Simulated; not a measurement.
# CaO: the dielectric function

Lime (CaO), space group Fm3̄m (No. 225), with a = 4.813 Å. The program computed the response with LDA, from independent transitions between the bands, on a mesh of 10 × 10 × 10 k-points, with Gaussian lines of 0.25 eV full width.

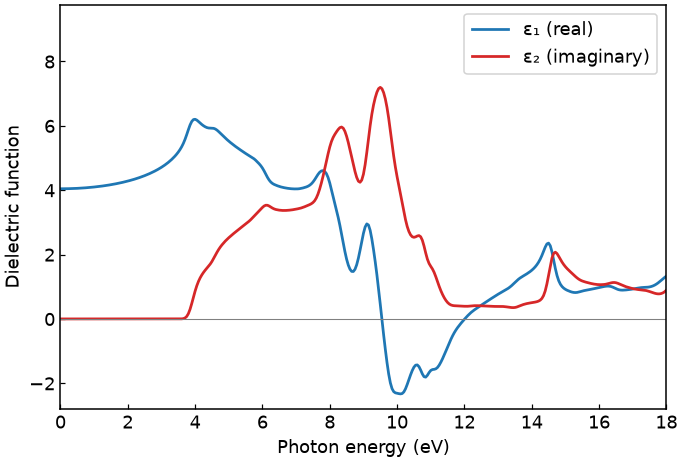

With the ions held still, the dielectric constant at zero frequency is 4.04; its root, 2.01, is the refractive index between the lattice vibrations and the gap. ε₂ is largest at 9.5 eV, where it reaches 7.20, with further clear peaks at 8.3 and 14.7 eV. ε₁ is negative from 9.5 to 12.0 eV; at normal incidence a surface reflects 23 to 59 % of that light. The smallest vertical gap on the mesh is 3.86 eV.

Small bumps, above all near the onset, can be left over from the k-mesh. The attraction between electron and hole is left out; it would move strength to lower energies. Local fields are left out too. The smallest gap of all, 3.49 eV on the mesh, is indirect; the weak absorption that sets in there needs phonons and is missing here. LDA as a rule gives too small gaps, so direct absorption probably starts at a higher energy in the real crystal.

The run (SCF and optical response, LDA, CaO, 2 atoms, k-mesh 8×8×8, cutoff 420 eV, dense mesh 10×10×10) took 2.2 s on 4 threads of Arm Neoverse V2, shared host.
